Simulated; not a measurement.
# B3H (singlet): correlated methods under varied settings

What do other methods and options give for B3H (singlet) at this geometry, and how long do they take?

Computed with an electronic-structure code, Gaussian basis. Level: the settings change from run to run.

25 further runs of the same task are left out: 9 that didn't finish, 16 set aside as unsound or not needed.

### Step 1. What is computed

The geometry is a PBE0/def2-TZVP stationary point (not a proven minimum) of the parent state, kept for this charge and spin.

4 atoms, charge 0, spin multiplicity 1.

Atoms are counted from 1 here; the program's logs count them from 0.

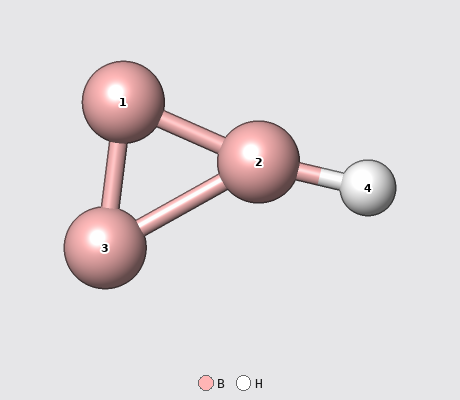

The geometry (boron pink, hydrogen white); atoms are numbered from 1 in the order of the file.

As a file:

```xyz
4
charge 0, multiplicity 1
B     0.0000   -0.7965   -0.3466
B     0.0000    0.0620    0.9505
B     0.0000    0.6858   -0.7941
H     0.0000    0.5228    2.0401
```

### Step 2. BCCD(T) on RHF/cc-pVDZ

Contents of in.yaml:

```yaml
crystal:
  periodic: [false, false, false]
  atoms:
    - {symbol: B, position_ang: [0.000000, -0.796508, -0.346642]}
    - {symbol: B, position_ang: [0.000000, 0.061998, 0.950518]}
    - {symbol: B, position_ang: [0.000000, 0.685766, -0.794078]}
    - {symbol: H, position_ang: [0.000000, 0.522819, 2.040076]}
basis:
  gaussian: {orbitals: cc-pVDZ}
magnetization: {spin_polarized: false}
correlation: {method: bccd_t, electrons: valence, diis_vectors: 12}
```

Started as:

```
> dft run in.yaml --threads 1 --pin off --events-out ev --progress --plain --max-ram 2393MiB
```

Log (excerpt; [...] marks lines left out):

```text
Functional definition: HF
  name "HF"
  cite "Fock, Z. Phys. 61, 126 (1930) doi:10.1007/BF01340294"
  parent pbe
[...]
441 factors; integrals over basis functions are off by at most 8.9e-4 eV
[...]
mean field -2023.86212734 eV, -74.3755613567 hartree, gradient 2.0e-6 eV, S^2 0.000000; 4 other end points of the search recorded, 0 dependent functions left out; unrestricted orbitals would lower it
determinant -2023.86212734 eV, -74.3755613567 hartree, with singles and doubles -2031.44475984 eV, -74.6542179614 hartree
determinant -2021.48004123 eV, -74.2880213067 hartree, with singles and doubles -2028.07638519 eV, -74.5304324763 hartree
3 core orbitals not correlated: weight in the atoms' cores, before any rotation towards them, 1.000 or more for the frozen orbitals, at most 0.000 for the correlated occupied ones
reference -2023.86212734 eV, -74.3755613567 hartree; 5, 5 occupied and 39, 39 virtual orbitals, 441 factors
second order -7.07288249 eV of doubles, -0.00000000 eV of singles
cycle   1  -7.52267936 eV  change    6.0e-2 eV  update   1.9e-2
[...]
cycle  12  -7.54373685 eV  change    3.0e-6 eV  update   5.9e-6
perturbative correction -0.70312400 eV, -0.0258393304 hartree
Total energy: -2032.10898819 eV, -74.6786279032 hartree
```

It took 0.87 s on 1 thread of Arm Neoverse V2, shared host.

From the report: correlation -8.2469 eV; largest double amplitude 0.13.

### Step 3. HF/6-31G

Edit in.yaml of step 2 so:

```diff
@@ -8,4 +8,5 @@
 basis:
-  gaussian: {orbitals: cc-pVDZ}
+  gaussian: {orbitals: 6-31G}
 magnetization: {spin_polarized: false}
-correlation: {method: bccd_t, electrons: valence, diis_vectors: 12}
+hamiltonian: {xc: hf}
+output: {forces: true, orbitals: {seedname: orbitals}}
```

Same command.

Log (excerpt; [...] marks lines left out):

```text
Functional definition: HF
  name "HF"
  cite "Fock, Z. Phys. 61, 126 (1930) doi:10.1007/BF01340294"
  parent pbe
[...]
410 factors; integrals over basis functions are off by at most 2.3e-4 eV
[...]
mean field -2022.82664105 eV, -74.3375079376 hartree, gradient 1.2e-5 eV, S^2 0.000000; 0 other end points of the search recorded, 0 dependent functions left out
[...]
reference -2022.82664105 eV, -74.3375079376 hartree; 8, 8 occupied and 21, 21 virtual orbitals, 410 factors
Total energy: -2022.82664105 eV, -74.3375079376 hartree
Atom 0 at     0.000000    -0.796508    -0.346642 Å, force    -0.000000     0.568831    -1.475143 eV/Å
Atom 1 at     0.000000     0.061998     0.950518 Å, force    -0.000000     2.123533    -0.605365 eV/Å
Atom 2 at     0.000000     0.685766    -0.794078 Å, force     0.000000    -2.208001     2.217298 eV/Å
Atom 3 at     0.000000     0.522819     2.040076 Å, force    -0.000000    -0.484363    -0.136790 eV/Å
Dipole moment:    -0.000000     0.147453    -0.034805 e Å
```

Wall time 0.21 s (1 thread of Arm Neoverse V2, shared host).

### Step 4. HF/cc-pVDZ

Edit in.yaml of step 3 so:

```diff
@@ -8,3 +8,3 @@
 basis:
-  gaussian: {orbitals: 6-31G}
+  gaussian: {orbitals: cc-pVDZ}
 magnetization: {spin_polarized: false}
```

Launched as before.

Log (excerpt; [...] marks lines left out):

```text
Functional definition: HF
  name "HF"
  cite "Fock, Z. Phys. 61, 126 (1930) doi:10.1007/BF01340294"
  parent pbe
[...]
441 factors; integrals over basis functions are off by at most 8.9e-4 eV
[...]
mean field -2023.86212734 eV, -74.3755613567 hartree, gradient 2.0e-5 eV, S^2 0.000000; 0 other end points of the search recorded, 0 dependent functions left out
[...]
reference -2023.86212734 eV, -74.3755613567 hartree; 8, 8 occupied and 39, 39 virtual orbitals, 441 factors
Total energy: -2023.86212734 eV, -74.3755613567 hartree
Atom 0 at     0.000000    -0.796508    -0.346642 Å, force    -0.000000     0.478851    -1.538374 eV/Å
Atom 1 at     0.000000     0.061998     0.950518 Å, force     0.000000     2.034331    -0.881373 eV/Å
Atom 2 at     0.000000     0.685766    -0.794078 Å, force     0.000000    -2.174315     2.253295 eV/Å
Atom 3 at     0.000000     0.522819     2.040076 Å, force    -0.000000    -0.338866     0.166452 eV/Å
Dipole moment:     0.000000     0.183820     0.037979 e Å
```

Wall time 0.27 s (1 thread of Arm Neoverse V2, shared host).

### Step 5. MRCISD+Q(relaxed)(10,6)/6-31G

Edit in.yaml of step 4 so:

```diff
@@ -8,5 +8,4 @@
 basis:
-  gaussian: {orbitals: cc-pVDZ}
-magnetization: {spin_polarized: false}
-hamiltonian: {xc: hf}
-output: {forces: true, orbitals: {seedname: orbitals}}
+  gaussian: {orbitals: 6-31G, fitting: {mean_field: def2-universal-jkfit}}
+correlation: {method: fic_mrcisd_q_relaxed, electrons: outside_noble_gas, active_space: {window: {electrons: 10, orbitals: 6}, states: [{multiplicity: 1, weights: [1, 1, 1, 0.5]}]}}
+scf: {lower_state_search: full}
```

Launched as before.

Log:

```text
Functional definition: HF
  name "HF"
  cite "Fock, Z. Phys. 61, 126 (1930) doi:10.1007/BF01340294"
  parent pbe
  exchange = exact_x
  correlation = 0
243 factors; integrals over basis functions are off by at most 3.6e-2 eV
mean field evaluation 1: about -2021.6424 eV, gradient 1.3e1 eV
mean field evaluation 2: about -2022.3314 eV, gradient 9.6e0 eV
mean field evaluation 4: about -2022.7888 eV, gradient 1.1e0 eV
mean field evaluation 8: about -2022.8264 eV, gradient 1.2e-6 eV
mean field -2022.82640506 eV, -74.3374992651 hartree, gradient 1.2e-6 eV, S^2 0.000000; 0 other end points of the search recorded, 0 dependent functions left out; unrestricted orbitals would lower it
reference -2022.82640506 eV, -74.3374992651 hartree; 8, 8 occupied and 21, 21 virtual orbitals, 243 factors
state -2023.46899993 eV, -74.3611141908 hartree
state -2022.85434356 eV, -74.3385259860 hartree
state -2021.76312906 eV, -74.2984245927 hartree
state -2019.51176566 eV, -74.2156885139 hartree
contracted CI cycle   1: correlation -0.00000000 eV, -0.0000000000 hartree, residual 1.48e1 eV
contracted CI cycle   2: correlation -4.43618334 eV, -0.1630267306 hartree, residual 3.94e0 eV
contracted CI cycle   3: correlation -4.81602308 eV, -0.1769855838 hartree, residual 1.93e0 eV
contracted CI cycle   4: correlation -4.90437432 eV, -0.1802324318 hartree, residual 7.50e-1 eV
contracted CI cycle   5: correlation -4.92179098 eV, -0.1808724824 hartree, residual 3.14e-1 eV
contracted CI cycle   6: correlation -4.92463915 eV, -0.1809771507 hartree, residual 1.55e-1 eV
contracted CI cycle   7: correlation -4.92529909 eV, -0.1810014032 hartree, residual 7.12e-2 eV
contracted CI cycle   8: correlation -4.92542593 eV, -0.1810060644 hartree, residual 3.12e-2 eV
contracted CI cycle   9: correlation -4.92545076 eV, -0.1810069768 hartree, residual 1.31e-2 eV
contracted CI cycle  10: correlation -4.92545524 eV, -0.1810071414 hartree, residual 5.08e-3 eV
contracted CI cycle  11: correlation -4.92545592 eV, -0.1810071663 hartree, residual 2.07e-3 eV
contracted CI cycle  12: correlation -4.92545603 eV, -0.1810071707 hartree, residual 7.71e-4 eV
state -2023.46899993 eV, -74.3611141908 hartree; corrected -2029.12156015 eV, -74.5688419477 hartree
contracted CI cycle   1: correlation 0.00000000 eV, 0.0000000000 hartree, residual 1.44e1 eV
contracted CI cycle   2: correlation -4.20108006 eV, -0.1543868444 hartree, residual 3.34e0 eV
contracted CI cycle   3: correlation -4.48874328 eV, -0.1649582731 hartree, residual 1.26e0 eV
contracted CI cycle   4: correlation -4.53451145 eV, -0.1666402222 hartree, residual 5.47e-1 eV
contracted CI cycle   5: correlation -4.54342313 eV, -0.1669677204 hartree, residual 2.32e-1 eV
contracted CI cycle   6: correlation -4.54509194 eV, -0.1670290482 hartree, residual 8.78e-2 eV
contracted CI cycle   7: correlation -4.54532997 eV, -0.1670377954 hartree, residual 3.22e-2 eV
contracted CI cycle   8: correlation -4.54536185 eV, -0.1670389670 hartree, residual 1.40e-2 eV
contracted CI cycle   9: correlation -4.54536792 eV, -0.1670391902 hartree, residual 6.34e-3 eV
contracted CI cycle  10: correlation -4.54536935 eV, -0.1670392425 hartree, residual 2.65e-3 eV
contracted CI cycle  11: correlation -4.54536959 eV, -0.1670392514 hartree, residual 1.05e-3 eV
state -2022.85434356 eV, -74.3385259860 hartree; corrected -2028.02651238 eV, -74.5285996844 hartree
contracted CI cycle   1: correlation 0.00000000 eV, 0.0000000000 hartree, residual 1.47e1 eV
contracted CI cycle   2: correlation -4.32895568 eV, -0.1590861869 hartree, residual 3.87e0 eV
contracted CI cycle   3: correlation -4.71078009 eV, -0.1731179751 hartree, residual 2.10e0 eV
contracted CI cycle   4: correlation -4.81678910 eV, -0.1770137345 hartree, residual 1.03e0 eV
contracted CI cycle   5: correlation -4.87939398 eV, -0.1793144212 hartree, residual 9.70e-1 eV
contracted CI cycle   6: correlation -4.93686755 eV, -0.1814265360 hartree, residual 1.08e0 eV
contracted CI cycle   7: correlation -4.99891691 eV, -0.1837068082 hartree, residual 8.73e-1 eV
contracted CI cycle   8: correlation -5.02433016 eV, -0.1846407277 hartree, residual 4.92e-1 eV
contracted CI cycle   9: correlation -5.03121618 eV, -0.1848937843 hartree, residual 2.51e-1 eV
contracted CI cycle  10: correlation -5.03303415 eV, -0.1849605935 hartree, residual 1.24e-1 eV
contracted CI cycle  11: correlation -5.03343199 eV, -0.1849752140 hartree, residual 6.01e-2 eV
contracted CI cycle  12: correlation -5.03353304 eV, -0.1849789274 hartree, residual 2.85e-2 eV
contracted CI cycle  13: correlation -5.03355742 eV, -0.1849798232 hartree, residual 1.38e-2 eV
contracted CI cycle  14: correlation -5.03356409 eV, -0.1849800686 hartree, residual 8.14e-3 eV
contracted CI cycle  15: correlation -5.03356708 eV, -0.1849801783 hartree, residual 6.22e-3 eV
contracted CI cycle  16: correlation -5.03356889 eV, -0.1849802449 hartree, residual 6.17e-3 eV
contracted CI cycle  17: correlation -5.03357019 eV, -0.1849802926 hartree, residual 4.21e-3 eV
contracted CI cycle  18: correlation -5.03357094 eV, -0.1849803201 hartree, residual 2.63e-3 eV
contracted CI cycle  19: correlation -5.03357114 eV, -0.1849803277 hartree, residual 1.19e-3 eV
contracted CI cycle  20: correlation -5.03357119 eV, -0.1849803292 hartree, residual 5.14e-4 eV
contracted CI cycle  21: correlation -5.03357119 eV, -0.1849803295 hartree, residual 2.34e-4 eV
contracted CI cycle  22: correlation -5.03357119 eV, -0.1849803295 hartree, residual 1.24e-4 eV
state -2021.76312906 eV, -74.2984245927 hartree; corrected -2027.52859369 eV, -74.5103015100 hartree
contracted CI cycle   1: correlation -0.00000000 eV, -0.0000000000 hartree, residual 1.43e1 eV
contracted CI cycle   2: correlation -4.40425822 eV, -0.1618535043 hartree, residual 3.84e0 eV
contracted CI cycle   3: correlation -4.73583329 eV, -0.1740386634 hartree, residual 2.15e0 eV
contracted CI cycle   4: correlation -4.86756608 eV, -0.1788797541 hartree, residual 1.07e0 eV
contracted CI cycle   5: correlation -4.93357817 eV, -0.1813056537 hartree, residual 9.42e-1 eV
contracted CI cycle   6: correlation -5.04564318 eV, -0.1854239667 hartree, residual 2.24e0 eV
contracted CI cycle   7: correlation -4.80403321 eV, -0.1765449643 hartree, residual 1.49e0 eV
contracted CI cycle   8: correlation -4.85074143 eV, -0.1782614596 hartree, residual 6.99e-1 eV
contracted CI cycle   9: correlation -4.86434834 eV, -0.1787615043 hartree, residual 3.67e-1 eV
contracted CI cycle  10: correlation -4.86924687 eV, -0.1789415218 hartree, residual 2.22e-1 eV
contracted CI cycle  11: correlation -4.87167768 eV, -0.1790308527 hartree, residual 1.76e-1 eV
contracted CI cycle  12: correlation -4.87337601 eV, -0.1790932651 hartree, residual 1.58e-1 eV
contracted CI cycle  13: correlation -4.87584191 eV, -0.1791838851 hartree, residual 3.24e-1 eV
contracted CI cycle  14: correlation -4.86283386 eV, -0.1787058481 hartree, residual 7.26e-1 eV
contracted CI cycle  15: correlation -4.87094256 eV, -0.1790038374 hartree, residual 1.77e-1 eV
contracted CI cycle  16: correlation -4.87197145 eV, -0.1790416484 hartree, residual 9.55e-2 eV
contracted CI cycle  17: correlation -4.87245026 eV, -0.1790592442 hartree, residual 7.45e-2 eV
contracted CI cycle  18: correlation -4.87273113 eV, -0.1790695662 hartree, residual 5.74e-2 eV
contracted CI cycle  19: correlation -4.87285477 eV, -0.1790741100 hartree, residual 4.18e-2 eV
contracted CI cycle  20: correlation -4.87298876 eV, -0.1790790339 hartree, residual 5.14e-2 eV
contracted CI cycle  21: correlation -4.87371501 eV, -0.1791057230 hartree, residual 2.58e-1 eV
contracted CI cycle  22: correlation -4.87269087 eV, -0.1790680865 hartree, residual 6.26e-2 eV
contracted CI cycle  23: correlation -4.87280336 eV, -0.1790722206 hartree, residual 2.83e-2 eV
contracted CI cycle  24: correlation -4.87283042 eV, -0.1790732149 hartree, residual 1.37e-2 eV
contracted CI cycle  25: correlation -4.87283708 eV, -0.1790734599 hartree, residual 9.60e-3 eV
contracted CI cycle  26: correlation -4.87284033 eV, -0.1790735793 hartree, residual 6.24e-3 eV
contracted CI cycle  27: correlation -4.87284417 eV, -0.1790737205 hartree, residual 1.02e-2 eV
contracted CI cycle  28: correlation -4.87281904 eV, -0.1790727967 hartree, residual 4.06e-2 eV
contracted CI cycle  29: correlation -4.87283674 eV, -0.1790734472 hartree, residual 6.56e-3 eV
contracted CI cycle  30: correlation -4.87283797 eV, -0.1790734926 hartree, residual 3.27e-3 eV
contracted CI cycle  31: correlation -4.87283834 eV, -0.1790735060 hartree, residual 1.84e-3 eV
contracted CI cycle  32: correlation -4.87283849 eV, -0.1790735115 hartree, residual 1.62e-3 eV
contracted CI cycle  33: correlation -4.87283861 eV, -0.1790735161 hartree, residual 1.35e-3 eV
contracted CI cycle  34: correlation -4.87283886 eV, -0.1790735253 hartree, residual 2.90e-3 eV
contracted CI cycle  35: correlation -4.87283820 eV, -0.1790735007 hartree, residual 3.70e-3 eV
contracted CI cycle  36: correlation -4.87283846 eV, -0.1790735104 hartree, residual 1.16e-3 eV
contracted CI cycle  37: correlation -4.87283851 eV, -0.1790735124 hartree, residual 8.50e-4 eV
contracted CI cycle  38: correlation -4.87283854 eV, -0.1790735134 hartree, residual 6.60e-4 eV
contracted CI cycle  39: correlation -4.87283856 eV, -0.1790735142 hartree, residual 4.85e-4 eV
contracted CI cycle  40: correlation -4.87283857 eV, -0.1790735146 hartree, residual 4.03e-4 eV
contracted CI cycle  41: correlation -4.87283858 eV, -0.1790735150 hartree, residual 4.76e-4 eV
contracted CI cycle  42: correlation -4.87283845 eV, -0.1790735103 hartree, residual 4.51e-3 eV
contracted CI cycle  43: correlation -4.87283856 eV, -0.1790735142 hartree, residual 4.44e-4 eV
contracted CI cycle  44: correlation -4.87283857 eV, -0.1790735144 hartree, residual 2.42e-4 eV
contracted CI cycle  45: correlation -4.87283857 eV, -0.1790735145 hartree, residual 1.21e-4 eV
state -2019.51176566 eV, -74.2156885139 hartree; corrected -2025.28523362 eV, -74.4278595480 hartree
Total energy: -2027.80550944 eV, -74.5204779760 hartree
```

Run time: 1.4 s. Hardware: 1 thread of Arm Neoverse V2, shared host.

From the report: 26 determinants; active occupations (of the averaged states) 2.00, 2.00, 1.92, 1.71, 1.44, 0.93.

### Step 6. CISD/cc-pVDZ

Contents of in.yaml:

```yaml
crystal:
  periodic: [false, false, false]
  atoms:
    - {symbol: B, position_ang: [0.000000, -0.796508, -0.346642]}
    - {symbol: B, position_ang: [0.000000, 0.061998, 0.950518]}
    - {symbol: B, position_ang: [0.000000, 0.685766, -0.794078]}
    - {symbol: H, position_ang: [0.000000, 0.522819, 2.040076]}
basis:
  gaussian: {orbitals: cc-pVDZ, point_charges: [{charge: 1.00, position_ang: [4.836, -0.017, 0.302]}]}
correlation: {active_space: {ras: {orbitals: [5, 0, 39], electrons: 10, max_holes: 2, max_particles: 2}, fixed_orbitals: true}}
```

Same command.

Log:

```text
Functional definition: HF
  name "HF"
  cite "Fock, Z. Phys. 61, 126 (1930) doi:10.1007/BF01340294"
  parent pbe
  exchange = exact_x
  correlation = 0
441 factors; integrals over basis functions are off by at most 9.4e-4 eV
mean field evaluation 1: about -2022.7773 eV, gradient 1.5e1 eV
mean field evaluation 2: about -2022.7813 eV, gradient 1.5e1 eV
mean field evaluation 4: about -2023.9108 eV, gradient 3.6e0 eV
mean field evaluation 8: about -2024.0417 eV, gradient 2.1e-1 eV
mean field evaluation 16: about -2024.0453 eV, gradient 2.1e-6 eV
mean field -2024.04531024 eV, -74.3822932040 hartree, gradient 2.1e-6 eV, S^2 0.000000; 0 other end points of the search recorded, 0 dependent functions left out
reference -2024.04531024 eV, -74.3822932040 hartree; 8, 8 occupied and 39, 39 virtual orbitals, 441 factors
state -2030.74912002 eV, -74.6286536696 hartree
Total energy: -2030.74912002 eV, -74.6286536696 hartree
```

It took 0.78 s on 1 thread of Arm Neoverse V2, shared host.

From the report: 53,236 determinants.

[end of part 1 of 2]
